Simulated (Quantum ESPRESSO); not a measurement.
Consider ZrCl (P-3m1).

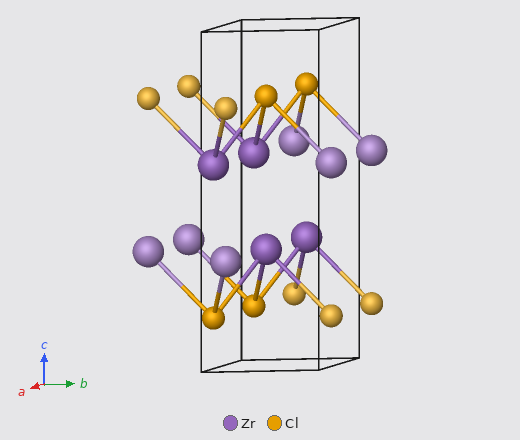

The structure (zirconium purple, chlorine orange). 2×1×1 cells are drawn. Some periodic images of atoms are drawn too.

```
Zr Cl
1.0
     3.34721    0.00000    0.00000
    -1.67361    2.89877    0.00000
     0.00000    0.00000    9.56815
Zr Cl
2 2
Direct
  0.33333 0.66667 0.36887
  0.66667 0.33333 0.63113
  0.33333 0.66667 0.81905
  0.66667 0.33333 0.18095
```

Absorber: atom 1, with 3 Cl at 2.64 Å (pyramidal, site symmetry 3m). Method: Quantum ESPRESSO XSpectra, PBEsol, excited-electron core hole (neutral cell), 12-atom cell with 5.8 Å between holes, 5×5×3 k points, dipole transitions, Lorentzian half width 0.79 eV up to 4 eV, rising linearly to 1.75 eV at 25 eV (not a setting of the program: the run's 0.4 eV curve was folded afterwards with a further Lorentzian).

Where do the maxima of the Zr L₃ edge fall?

Main maxima up to 30 eV above the zero (height): 2.3 eV (2.92), 10.4 eV (0.71) and 19.1 eV (0.57). At an L edge the dipole rule selects empty d (and weakly s) states on the absorber, and the strong line at the onset measures the empty part of its d band. 

The Zr L₃ spectrum (energy from the energy zero of the input (xe0, at the border of filled and empty states); intensity scaled to a mean of 1 over the first 20 eV; folded afterwards to Lorentzian half width 0.79 eV up to 4 eV, rising linearly to 1.75 eV at 25 eV; the points at xe0, where the cut of filled states can leave a spike, are interpolated; polarised curves are means over the symmetry-equivalent atoms):

```tsv
E (eV)	isotropic	ε ⊥ c	ε ∥ c
-2.0	0.28	0.28	0.28
-0.5	0.86	0.87	0.84
1.0	2.37	2.32	2.45
2.5	2.87	2.81	2.99
4.0	1.64	1.67	1.59
5.5	0.77	0.79	0.72
7.0	0.64	0.63	0.67
8.5	0.66	0.65	0.68
10.0	0.70	0.72	0.65
11.5	0.70	0.70	0.68
13.0	0.61	0.60	0.62
14.5	0.51	0.51	0.51
16.0	0.51	0.52	0.50
17.5	0.54	0.55	0.52
19.0	0.57	0.57	0.56
20.5	0.56	0.55	0.57
22.0	0.55	0.54	0.57
23.5	0.54	0.53	0.55
25.0	0.51	0.50	0.51
26.5	0.49	0.49	0.48
28.0	0.49	0.49	0.48
29.5	0.50	0.50	0.51
31.0	0.51	0.51	0.52
```

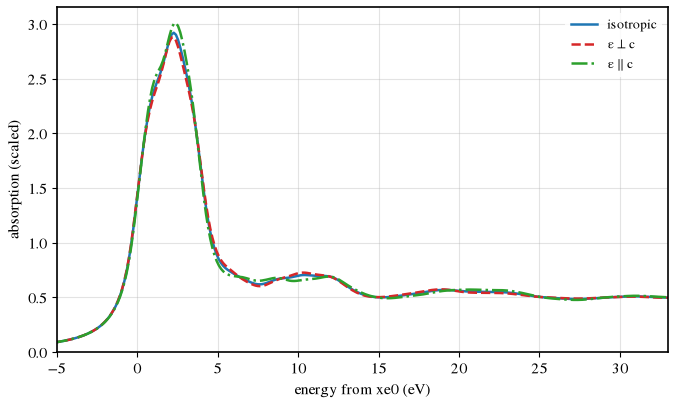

The Zr L₃ edge.

Only the L₃ part is meant: spin–orbit coupling of the core level isn't computed and the L₂ copy isn't added. The unit cell's mesh shows no gap over 0.35 eV. That is right for a metallic compound; for a small-gap or correlated insulator it would be the fault of the functional or of the assumed magnetic order, and the hole would be screened too well. The holes are only 5.8 Å apart, so the shape is probably not converged with cell size; no larger cell was run here. The structure is a computed Materials Project entry and may be a hypothetical form.

What the underlying runs cost (PBEsol, ZrCl, cutoff 46 Ry), all on 4 MPI ranks of Arm Neoverse V2, shared host:

| program | run | atoms | k-mesh | core hole | wall time |
| --- | --- | --- | --- | --- | --- |
| Quantum ESPRESSO's pw.x | SCF | 4 | 9×9×3 | – | 18 s |
| Quantum ESPRESSO's pw.x | SCF | 12 | 5×5×3 | XCH | 68 s |
| Quantum ESPRESSO's xspectra.x | absorption spectrum | 12 | 5×5×3 | XCH | 9.9 min |

Each time is that of one step. Some steps read the files of earlier runs, which need not all be listed here.

[Banner, clock and machine lines of the logs are left out without a mark of their own.]

[Logs are printed without paths, hosts, clocks, repeated set-up lines and the standing remarks that a program may print on its own settings, such as how far it seeks lower states.]

[Hosts, paths, dates, database ids (printed as entryN), source tags and the programs' standing remarks are cut or masked in the printed files.]

[Lists of maxima count a maximum above −3 eV only where it reaches 4 % of the highest in the window and stands out from its surroundings by 2 % of it (1.5 % where it reaches 55 %); shoulders and weaker maxima are passed over, and of the rest the first, up to two pre-edge ones and the few strongest are named.]

[This study's Quantum ESPRESSO runs used version 7.5.]
